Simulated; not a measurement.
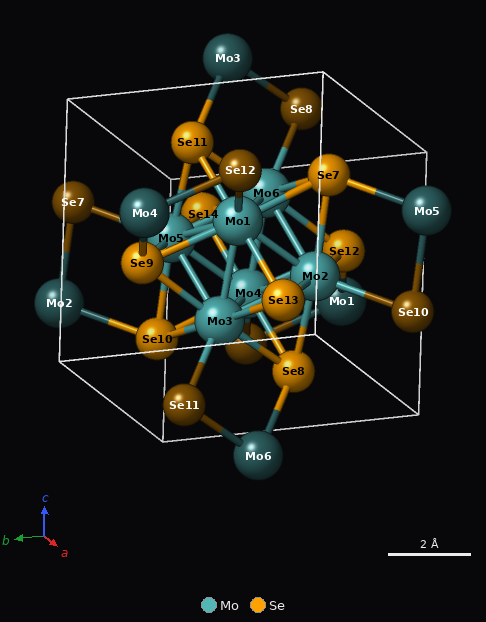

**Figure 1.** The input geometry (ball-and-stick view of the cell of the calculation, seen at an oblique angle; neighbours outside the cell are drawn fainter; atoms are numbered from 1 in the order of the input). An atom can appear more than once, as a periodic image.

**Mo3Se4: geometry relaxation (part 1 of 3)**

- system: Mo3Se4 (14 atoms in the cell)
- method: DFT r2SCAN, scalar-relativistic, plane waves, PAW, no spin polarisation

The structure derives from an entry of the Crystallography Open Database. It belongs to a series of runs on one base structure; here: volume × 0.97, shape and atoms relaxed. Figures and captions count atoms from 1; the log counts them from 0 in places.

**Input file**
```yaml
crystal:
  lattice:
    - [4.8164276908, 2.7807658238, 3.7470170983]
    - [-4.8164276908, 2.7807658238, 3.7470170983]
    - [0.0, -5.5615316477, 3.7470170983]
  atoms:
    - { symbol: Mo, position: [0.2351071426, 0.4140906229, 0.5482005342] }
    - { symbol: Mo, position: [0.5482005342, 0.2351071426, 0.4140906229] }
    - { symbol: Mo, position: [0.4140906229, 0.5482005342, 0.2351071426] }
    - { symbol: Mo, position: [0.7648928574, 0.5859093771, 0.4517994658] }
    - { symbol: Mo, position: [0.4517994658, 0.7648928574, 0.5859093771] }
    - { symbol: Mo, position: [0.5859093771, 0.4517994658, 0.7648928574] }
    - { symbol: Se, position: [0.3867006714, 0.1251955588, 0.7383120192] }
    - { symbol: Se, position: [0.7383120192, 0.3867006714, 0.1251955588] }
    - { symbol: Se, position: [0.1251955588, 0.7383120192, 0.3867006714] }
    - { symbol: Se, position: [0.6132993286, 0.8748044412, 0.2616879808] }
    - { symbol: Se, position: [0.2616879808, 0.6132993286, 0.8748044412] }
    - { symbol: Se, position: [0.8748044412, 0.2616879808, 0.6132993286] }
    - { symbol: Se, position: [0.2204546068, 0.2204546068, 0.2204546068] }
    - { symbol: Se, position: [0.7795453932, 0.7795453932, 0.7795453932] }
basis:
  ecutwfc: 500
kpoints:
  mp_grid: { grid: [6, 6, 6] }
hamiltonian:
  xc: r2scan
scf:
  occupations: { method: gaussian, width: 0.1 }
output:
  forces: true
  stress: true
  eigenvalues: true
  write_density: true
  write_potential: true
  elf: true
  volumetric_format: npy
relax:
  adjacent_minimum: "off"
  f_tol: 0.01
  max_steps: 30
  cell: { stress_tol: 0.1, fix: [volume] }
```

Machine: 4 threads of Intel Xeon @ 2.50GHz (Skylake/Cascade Lake), 192 GiB of memory available, shared host.

Command:
```bash
dft run input.yaml --threads 4 --pin off --max-ram 10240MiB --backend cpu --events-out ev --progress --plain --runs-dir out
```

**Log**
```
Engine: dft, x86_64-unknown-linux-gnu
Pseudopotentials: kind: paw
Pseudopotential: Mo, paw, valence charge 14, recommended cutoff 500 eV (meta_gga), Mo.paw
Pseudopotential: Se, paw, valence charge 16, recommended cutoff 500 eV (meta_gga), Se.paw
Functional definition: r2SCAN
  parameter k0 = 0.174
  parameter k1 = 0.065
  parameter a1 = 4.9479
  exchange = r2scan_x(k0 = k0, k1 = k1, a1 = a1)
  correlation = r2scan_c
Crystal: 14 atoms, lattice volume = 301.111 Å³
Basis set: ecut = 500 eV, 7633 PW (Γ), exchange–correlation on 200×200×200 points (64 copies of the dense FFT grid, shifted against one another)
Bands: 128, of which v1, the nominal top of the filled ones, is band 106 counted from 1 (105 counted from 0)
Symmetry: 6 space group operations
Space group: R-3 (ITA 148), of the structure as read, at distance tolerance 6.7e-5 Å
k-points: 40 of 216
Non-local potential: Mo, projectors of the file, l = 0: 3, l = 1: 2, l = 2: 2, l = 3: 1
Non-local potential: Se, projectors of the file, l = 0: 2, l = 1: 2, l = 2: 3, l = 3: 1
PAW form: soft (Blöchl's): semilocal exchange-correlation on the pseudo side does not see the compensation charge
PAW frozen core: Mo, regenerated for the run's functional (the file was generated under x = pbe(κ = 0.804, μ = 0.2195149727645171), c = pbe(β = 0.06672455060314922))
PAW frozen core: Se, regenerated for the run's functional (the file was generated under x = pbe(κ = 0.804, μ = 0.2195149727645171), c = pbe(β = 0.06672455060314922))
PAW one-centre angular grid: Mo, 590 points (default); XC on 160 Gauss nodes
PAW one-centre angular grid: Se, 590 points (default); XC on 160 Gauss nodes
Initial density: superposition of atomic densities (neutral atoms: chi_scale 0, normalization atom), corrected by the library's trained network
Initial wavefunctions: pseudopotential atomic-orbital guess
Functional: x = r2scan, c = r2scan; τ floored in thin density (d = 2e-4 eV/Å³)
SCF iter   1: F=—  HF=-73638.876405 eV  |F-HF|=—  |Δ(HF+E_count)|=         —  Δρ=1.10e-2  dr2=5.31e-1  dr2_τ=1.92e-1  ethr=1.77e-3  ⟨swp⟩=5.7  Hψ=17503  notcnv=0  defer=85
preconditioner: auto → LDOS  [metal: Δε(μ)=0.037 eV  Ē_g=8.248 eV  σ=0.100 eV  W_gap=0.21  n_scr=80 (ndim 8)  ℏωp=19.6 eV  f_vac=0.112  D(μ)=6.92/eV (n_scr^D=32)  β→1.0]
SCF iter   2: F=—  HF=-73638.984525 eV  |F-HF|=—  |Δ(HF+E_count)|=   1.08e-1  Δρ=5.41e-3  dr2=1.11e-1  dr2_τ=3.24e-2  ethr=2.50e-4  ⟨swp⟩=3.0  Hψ=11282  notcnv=0  defer=556
SCF iter   3: F=—  HF=-73638.955603 eV  |F-HF|=—  |Δ(HF+E_count)|=   2.89e-2  Δρ=1.99e-3  dr2=1.86e-2  dr2_τ=9.27e-4  ethr=5.25e-5  ⟨swp⟩=2.0  Hψ=8889  notcnv=0  defer=556
SCF iter   4: F=—  HF=-73638.951044 eV  |F-HF|=—  |Δ(HF+E_count)|=   4.56e-3  Δρ=5.41e-4  dr2=1.62e-3  dr2_τ=7.84e-5  ethr=8.76e-6  ⟨swp⟩=2.0  Hψ=6740  notcnv=0  defer=556
SCF iter   5: F=—  HF=-73638.950940 eV  |F-HF|=—  |Δ(HF+E_count)|=   1.05e-4  Δρ=1.25e-4  dr2=2.79e-5  dr2_τ=2.15e-6  ethr=7.63e-7  ⟨swp⟩=2.0  Hψ=6238  notcnv=0  defer=556
SCF iter   6: F=—  HF=-73638.950053 eV  |F-HF|=—  |Δ(HF+E_count)|=   8.87e-4  Δρ=3.95e-5  dr2=3.81e-6  dr2_τ=3.99e-7  ethr=1.31e-8  ⟨swp⟩=2.2  Hψ=9152  notcnv=0  defer=556
SCF iter   7: F=—  HF=-73638.950053 eV  |F-HF|=—  |Δ(HF+E_count)|=   6.80e-7  Δρ=1.13e-5  dr2=3.46e-7  dr2_τ=3.39e-8  ethr=1.80e-9  ⟨swp⟩=2.0  Hψ=6939  notcnv=0  defer=556
SCF iter   8: F=-73638.950053 eV  HF=-73638.950053 eV  |F-HF|=1.91e-9  |Δ(HF+E_count)|=   2.01e-8  Δρ=2.80e-6  dr2=1.71e-8  dr2_τ=1.96e-9  ethr=4.72e-11  ⟨swp⟩=16.8  Hψ=38768  notcnv=0
SCF 1 converged in 8 iterations: F = -73638.950053 eV  dr2 = 1.71e-8
  Residual-converged pass: ⟨swp⟩=1.0  Hψ=5281  notcnv=0  max |occ|·‖R‖ = 7.1e-9 eV (tolerance 1.0e-8 eV)  dr2=1.71e-8  dr2_τ=1.96e-9  dr2_onsite=2.08e-9  max |Δocc| = 2.0e-11
  greatest PAW one-centre occupation: 1.000 electrons in one spin orbital (limit 2), on the Se atom at site 13 (counted from 0), in its partial waves of l = 2
relax step   1: F+E_penalty+E_count = -73638.95005335 eV  Δ(F+E_penalty+E_count) = +0.000e0 eV  max|allowed force component| = 5.586e-1 eV/Å  Δτ_max = 0.0000 Å  P = +4.125 GPa  Ω = 301.111 Å³  fix = [volume]  reactions: volume +4.125 GPa  (8 SCF iters, dr2 threshold 1.00e-7 eV, accepted)
Basis set: ecut = 500 eV, 7603 PW (Γ), exchange–correlation on 200×200×200 points (64 copies of the dense FFT grid, shifted against one another)
Initial density: handed on by an earlier stage of this run
Initial wavefunctions: those handed on with the density
iter 1 solved again at ethr=1.32e-4 eV; its pass at ethr=3.10e-3 eV (dr2=2.80e-1 eV) is discarded
SCF iter   1: F=—  HF=-73638.409521 eV  |F-HF|=—  |Δ(HF+E_count)|=         —  Δρ=7.23e-3  dr2=2.65e-1  dr2_τ=1.32e0  ethr=1.32e-4  ⟨swp⟩=2.0  Hψ=18248  notcnv=0
preconditioner: auto → LDOS  [metal: Δε(μ)=0.007 eV  Ē_g=7.981 eV  σ=0.100 eV  W_gap=0.04  n_scr=80 (ndim 8)  ℏωp=19.6 eV  f_vac=0.097  D(μ)=9.33/eV (n_scr^D=80)  β→1.0]
SCF iter   2: F=—  HF=-73639.017846 eV  |F-HF|=—  |Δ(HF+E_count)|=   6.08e-1  Δρ=4.20e-3  dr2=1.13e-1  dr2_τ=4.75e-3  ethr=1.25e-4  ⟨swp⟩=2.0  Hψ=10242  notcnv=0
SCF iter   3: F=—  HF=-73638.994245 eV  |F-HF|=—  |Δ(HF+E_count)|=   2.36e-2  Δρ=1.49e-3  dr2=8.71e-3  dr2_τ=1.06e-3  ethr=5.31e-5  ⟨swp⟩=2.0  Hψ=7967  notcnv=0  defer=39
SCF iter   4: F=—  HF=-73638.993386 eV  |F-HF|=—  |Δ(HF+E_count)|=   8.59e-4  Δρ=3.65e-4  dr2=3.30e-4  dr2_τ=6.09e-5  ethr=4.11e-6  ⟨swp⟩=2.0  Hψ=7571  notcnv=0  defer=39
SCF iter   5: F=—  HF=-73638.992566 eV  |F-HF|=—  |Δ(HF+E_count)|=   8.21e-4  Δρ=1.04e-4  dr2=4.02e-5  dr2_τ=1.99e-6  ethr=1.56e-7  ⟨swp⟩=2.0  Hψ=7441  notcnv=0  defer=39
SCF iter   6: F=—  HF=-73638.992569 eV  |F-HF|=—  |Δ(HF+E_count)|=   3.74e-6  Δρ=4.00e-5  dr2=4.73e-6  dr2_τ=1.42e-7  ethr=1.90e-8  ⟨swp⟩=3.0  Hψ=10599  notcnv=0  defer=39
SCF iter   7: F=-73638.992570 eV  HF=-73638.992570 eV  |F-HF|=1.56e-7  |Δ(HF+E_count)|=   1.19e-6  Δρ=1.09e-5  dr2=3.72e-7  dr2_τ=4.76e-8  ethr=6.60e-10  ⟨swp⟩=12.4  Hψ=46253  notcnv=0
SCF 2 converged in 7 iterations: F = -73638.992570 eV  dr2 = 3.72e-7
relax step   2: F+E_penalty+E_count = -73638.99257034 eV  Δ(F+E_penalty+E_count) = -4.252e-2 eV  max|allowed force component| = 3.375e-1 eV/Å  Δτ_max = 0.0757 Å  P = -0.832 GPa  Ω = 301.111 Å³  energy of the carried Pulay correction = -8.975e-18 eV  fix = [volume]  reactions: volume -0.832 GPa  (7 SCF iters, dr2 threshold 1.40e-6 eV, accepted)
iter 1 solved again at ethr=1.24e-5 eV; its pass at ethr=3.10e-3 eV (dr2=2.63e-2 eV) is discarded
SCF iter   1: F=—  HF=-73638.935117 eV  |F-HF|=—  |Δ(HF+E_count)|=         —  Δρ=2.69e-3  dr2=2.71e-2  dr2_τ=1.99e-1  ethr=1.24e-5  ⟨swp⟩=2.0  Hψ=17659  notcnv=0
preconditioner: auto → LDOS  [metal: Δε(μ)=0.037 eV  Ē_g=8.032 eV  σ=0.100 eV  W_gap=0.21  n_scr=80 (ndim 8)  ℏωp=19.6 eV  f_vac=0.105  D(μ)=8.74/eV (n_scr^D=74)  β→1.0]
SCF iter   2: F=—  HF=-73639.039328 eV  |F-HF|=—  |Δ(HF+E_count)|=   1.04e-1  Δρ=1.37e-3  dr2=8.99e-3  dr2_τ=6.59e-4  ethr=1.24e-5  ⟨swp⟩=2.0  Hψ=10241  notcnv=0
SCF iter   3: F=—  HF=-73639.037549 eV  |F-HF|=—  |Δ(HF+E_count)|=   1.78e-3  Δρ=4.97e-4  dr2=1.13e-3  dr2_τ=9.45e-5  ethr=4.24e-6  ⟨swp⟩=2.0  Hψ=7021  notcnv=0
SCF iter   4: F=—  HF=-73639.036566 eV  |F-HF|=—  |Δ(HF+E_count)|=   9.83e-4  Δρ=1.47e-4  dr2=6.39e-5  dr2_τ=1.10e-5  ethr=5.35e-7  ⟨swp⟩=2.0  Hψ=7535  notcnv=0
SCF iter   5: F=—  HF=-73639.036561 eV  |F-HF|=—  |Δ(HF+E_count)|=   5.05e-6  Δρ=3.92e-5  dr2=3.91e-6  dr2_τ=3.24e-7  ethr=3.02e-8  ⟨swp⟩=2.0  Hψ=7540  notcnv=0
SCF iter   6: F=-73639.036561 eV  HF=-73639.036561 eV  |F-HF|=6.30e-8  |Δ(HF+E_count)|=   9.10e-7  Δρ=1.41e-5  dr2=5.29e-7  dr2_τ=1.59e-8  ethr=6.60e-10  ⟨swp⟩=11.9  Hψ=45699  notcnv=0
SCF 3 converged in 6 iterations: F = -73639.036561 eV  dr2 = 5.29e-7
relax step   3: F+E_penalty+E_count = -73639.03656135 eV  Δ(F+E_penalty+E_count) = -4.399e-2 eV  max|allowed force component| = 2.863e-2 eV/Å  Δτ_max = 0.0359 Å  P = +1.064 GPa  Ω = 301.111 Å³  energy of the carried Pulay correction = -3.590e-17 eV  fix = [volume]  reactions: volume +1.064 GPa  (6 SCF iters, dr2 threshold 1.40e-6 eV, accepted)
iter 1 solved again at ethr=8.00e-8 eV; its pass at ethr=3.10e-3 eV (dr2=1.70e-4 eV) is discarded
SCF iter   1: F=—  HF=-73639.037333 eV  |F-HF|=—  |Δ(HF+E_count)|=         —  Δρ=2.19e-4  dr2=1.71e-4  dr2_τ=9.46e-4  ethr=8.00e-8  ⟨swp⟩=2.0  Hψ=16479  notcnv=0
preconditioner: auto → LDOS  [metal: Δε(μ)=0.033 eV  Ē_g=8.044 eV  σ=0.100 eV  W_gap=0.19  n_scr=80 (ndim 8)  ℏωp=19.6 eV  f_vac=0.105  D(μ)=8.89/eV (n_scr^D=74)  β→1.0]
SCF iter   2: F=—  HF=-73639.037836 eV  |F-HF|=—  |Δ(HF+E_count)|=   5.03e-4  Δρ=1.37e-4  dr2=1.36e-4  dr2_τ=2.83e-6  ethr=8.00e-8  ⟨swp⟩=2.2  Hψ=9440  notcnv=0
SCF iter   3: F=—  HF=-73639.037801 eV  |F-HF|=—  |Δ(HF+E_count)|=   3.56e-5  Δρ=4.40e-5  dr2=4.65e-6  dr2_τ=7.04e-7  ethr=6.40e-8  ⟨swp⟩=2.0  Hψ=7138  notcnv=0
SCF iter   4: F=—  HF=-73639.036909 eV  |F-HF|=—  |Δ(HF+E_count)|=   8.92e-4  Δρ=1.03e-5  dr2=2.37e-7  dr2_τ=3.58e-8  ethr=2.19e-9  ⟨swp⟩=2.0  Hψ=7537  notcnv=0
SCF iter   5: F=-73639.036909 eV  HF=-73639.036909 eV  |F-HF|=3.33e-8  |Δ(HF+E_count)|=   9.53e-8  Δρ=3.00e-6  dr2=4.44e-8  dr2_τ=3.39e-9  ethr=2.42e-11  ⟨swp⟩=10.2  Hψ=34443  notcnv=0
SCF 4 converged in 5 iterations: F = -73639.036909 eV  dr2 = 4.44e-8
relax step   4: F+E_penalty+E_count = -73639.03690887 eV  Δ(F+E_penalty+E_count) = -3.475e-4 eV  max|allowed force component| = 1.629e-2 eV/Å  Δτ_max = 0.0021 Å  P = +1.099 GPa  Ω = 301.111 Å³  energy of the carried Pulay correction = -3.590e-17 eV  fix = [volume]  reactions: volume +1.099 GPa  (5 SCF iters, dr2 threshold 5.12e-8 eV, accepted)
Basis set: ecut = 500 eV, 7615 PW (Γ), exchange–correlation on 200×200×200 points (64 copies of the dense FFT grid, shifted against one another)
iter 1 solved again at ethr=1.92e-7 eV; its pass at ethr=3.10e-3 eV (dr2=4.07e-4 eV) is discarded
SCF iter   1: F=—  HF=-73639.036294 eV  |F-HF|=—  |Δ(HF+E_count)|=         —  Δρ=3.60e-4  dr2=4.21e-4  dr2_τ=2.56e-3  ethr=1.92e-7  ⟨swp⟩=3.0  Hψ=20523  notcnv=0
preconditioner: auto → LDOS  [metal: Δε(μ)=0.028 eV  Ē_g=8.045 eV  σ=0.100 eV  W_gap=0.16  n_scr=80 (ndim 8)  ℏωp=19.6 eV  f_vac=0.105  D(μ)=8.98/eV (n_scr^D=74)  β→1.0]
SCF iter   2: F=—  HF=-73639.037907 eV  |F-HF|=—  |Δ(HF+E_count)|=   1.61e-3  Δρ=2.03e-4  dr2=2.54e-4  dr2_τ=8.07e-6  ethr=1.92e-7  ⟨swp⟩=2.4  Hψ=9441  notcnv=0
SCF iter   3: F=—  HF=-73639.037853 eV  |F-HF|=—  |Δ(HF+E_count)|=   5.37e-5  Δρ=7.25e-5  dr2=1.71e-5  dr2_τ=1.82e-6  ethr=1.20e-7  ⟨swp⟩=2.0  Hψ=7137  notcnv=0
SCF iter   4: F=—  HF=-73639.036962 eV  |F-HF|=—  |Δ(HF+E_count)|=   8.92e-4  Δρ=2.10e-5  dr2=1.43e-6  dr2_τ=2.17e-7  ethr=8.05e-9  ⟨swp⟩=2.0  Hψ=7539  notcnv=0
SCF iter   5: F=—  HF=-73639.036962 eV  |F-HF|=—  |Δ(HF+E_count)|=   1.35e-7  Δρ=4.56e-6  dr2=5.47e-8  dr2_τ=3.65e-9  ethr=6.76e-10  ⟨swp⟩=2.0  Hψ=7534  notcnv=0
SCF iter   6: F=-73639.036962 eV  HF=-73639.036962 eV  |F-HF|=1.02e-10  |Δ(HF+E_count)|=   1.10e-8  Δρ=1.75e-6  dr2=6.41e-9  dr2_τ=7.27e-10  ethr=7.83e-12  ⟨swp⟩=10.0  Hψ=33343  notcnv=0
SCF 5 converged in 6 iterations: F = -73639.036962 eV  dr2 = 6.41e-9
relax step   5: F+E_penalty+E_count = -73639.03696181 eV  Δ(F+E_penalty+E_count) = -5.293e-5 eV  max|allowed force component| = 7.883e-3 eV/Å  Δτ_max = 0.0042 Å  P = +1.066 GPa  Ω = 301.111 Å³  energy of the carried Pulay correction = -3.590e-17 eV  fix = [volume]  reactions: volume +1.066 GPa  (6 SCF iters, dr2 threshold 1.66e-8 eV, accepted)
Initial wavefunctions: pseudopotential atomic-orbital guess (no wavefunctions were taken with the density)
iter 1 solved again at ethr=4.74e-8 eV; its pass at ethr=3.10e-3 eV (dr2=1.00e-4 eV) is discarded
```

Time and hardware: the r2SCAN fixed-volume relaxation behind this (14 atoms in its input) took 5.4 min of wall time on 4 threads of Intel Xeon Platinum 8259CL (Skylake/Cascade Lake). The machine was shared with other jobs. The program was a development build.
